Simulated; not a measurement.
# GeC (singlet): trial inputs and their diagnosis at distance Ge1–C2 = 2.123 Å

2 inputs are run for GeC (singlet) as typed; the log has to tell whether the result can be used and what must change.

The runs use an electronic-structure code, Gaussian basis; the settings change from run to run.

### Step 1. What is computed

The geometry derives from a PBE0/def2-TZVP stationary point (not a proven minimum). One bond is set to the value named and the two fragments are kept rigid. No spin-orbit coupling is included. The filled d shell of Ge counts as core when cores are frozen.

2 atoms, charge 0, spin multiplicity 1.

Atoms are counted from 1 here; the program's logs count them from 0.

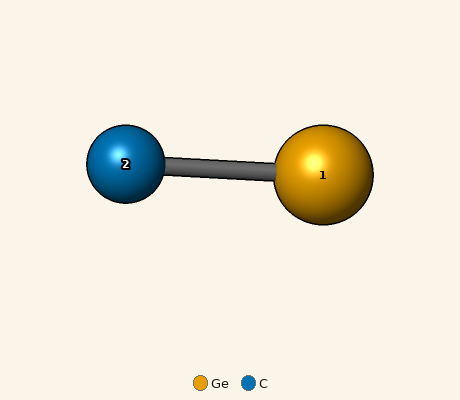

The structure; germanium amber, carbon blue; atoms are numbered from 1 in the order of the file.

Coordinates:

```xyz
2
charge 0, multiplicity 1
Ge    0.0000    0.0000    0.0000
C     0.0000    0.0000    2.1230
```

### Step 2. Attempt 1

in.yaml

```yaml
crystal:
  periodic: [false, false, false]
  atoms:
    - {symbol: Ge, position_ang: [0.050000, 0.050000, 2.173000]}
    - {symbol: C, position_ang: [0.000000, 0.000000, 2.123000]}
basis:
  gaussian: {orbitals: cc-pVTZ}
magnetization: {spin_polarized: false}
correlation: {method: ccsd_t, electrons: outside_noble_gas}
```

The run is started by

```sh
$ dft run in.yaml --threads 1 --pin off --events-out ev --progress --plain --max-ram 2393MiB
```

What it wrote (excerpt; [...] marks lines left out):

```text
Functional definition: HF
  name "HF"
  cite "Fock, Z. Phys. 61, 126 (1930) doi:10.1007/BF01340294"
  parent pbe
[...]
473 factors; integrals over basis functions are off by at most 1.4e-4 eV
[...]
a density is far from that of the atoms, so the factors are made again for it
582 factors; integrals over basis functions are off by at most 5.7e-4 eV
[...]
mean field -40271.90283413 eV, -1479.9651318780 hartree, gradient 2.2e-6 eV, S^2 0.000000; 2 other end points of the search recorded, 0 dependent functions left out; unrestricted orbitals would lower it
15 core orbitals not correlated: weight in the atoms' cores, before any rotation towards them, 0.347 or more for the frozen orbitals, at most 0.081 for the correlated occupied ones
reference -40271.90283413 eV, -1479.9651318780 hartree; 4, 4 occupied and 54, 54 virtual orbitals, 582 factors
second order -3.58023938 eV of doubles, -0.00000000 eV of singles
cycle   1  -3.86993374 eV  change   -2.9e-1 eV  update   2.6e-2
[...]
cycle   7  -3.93370838 eV  change   -2.5e-7 eV  update   2.2e-6
perturbative correction -0.08086196 eV, -0.0029716222 hartree
Total energy: -40275.91740447 eV, -1480.1126646168 hartree
```

Run time: 12 s. Hardware: 1 thread of AMD EPYC 7R43, shared host.

**Diagnosis.** The run converged, which proves nothing about the input. One atom lies on top of another. The shortest distance is 0.09 Å, against 2.12 Å in the geometry of step 1. Its energy belongs to another geometry. Cure: restore its position.

### Step 3. Attempt 2

in.yaml

```yaml
crystal:
  periodic: [false, false, false]
  atoms:
    - {symbol: Ge, position_ang: [0.000000, 0.000000, 0.000000]}
    - {symbol: C, position_ang: [0.000000, 0.000000, 2.123000]}
basis:
  gaussian: {orbitals: 6-31G}
magnetization: {spin_polarized: false, initial_magnetization: 1}
correlation: {method: sc_nevpt2, electrons: outside_noble_gas, active_space: {window: {electrons: 2, orbitals: 6}, states: [{multiplicity: 1, weights: [1, 1, 1]}]}}
accuracy: high
scf: {lower_state_search: off}
output: {forces: true}
```

Launched as before.

What it wrote:

```text
Error: a molecule whose nuclei and cores have a total charge of 38 cannot have a net charge of 0 together with 1 unpaired electrons
```

It took 0.06 s on 1 thread of AMD EPYC 7R43, shared host.

**Diagnosis.** The run was refused. The number of unpaired electrons doesn't fit the electron count. Cure: make charge and initial_magnetization agree.

### Step 4. Summary

| attempt | level | ended | cause | time |
| --- | --- | --- | --- | --- |
| 1 | CCSD(T) on RHF/cc-pVTZ | converged | one atom lies on top of another | 12 s |
| 2 | NEVPT2(2,6)/6-31G | refused | the number of unpaired electrons doesn't fit the electron count | 0.06 s |

1 converged, 1 refused. The input that converges on a wrong geometry or spin is the dangerous one: no error points at it, so geometry and ⟨S²⟩ have to be checked.
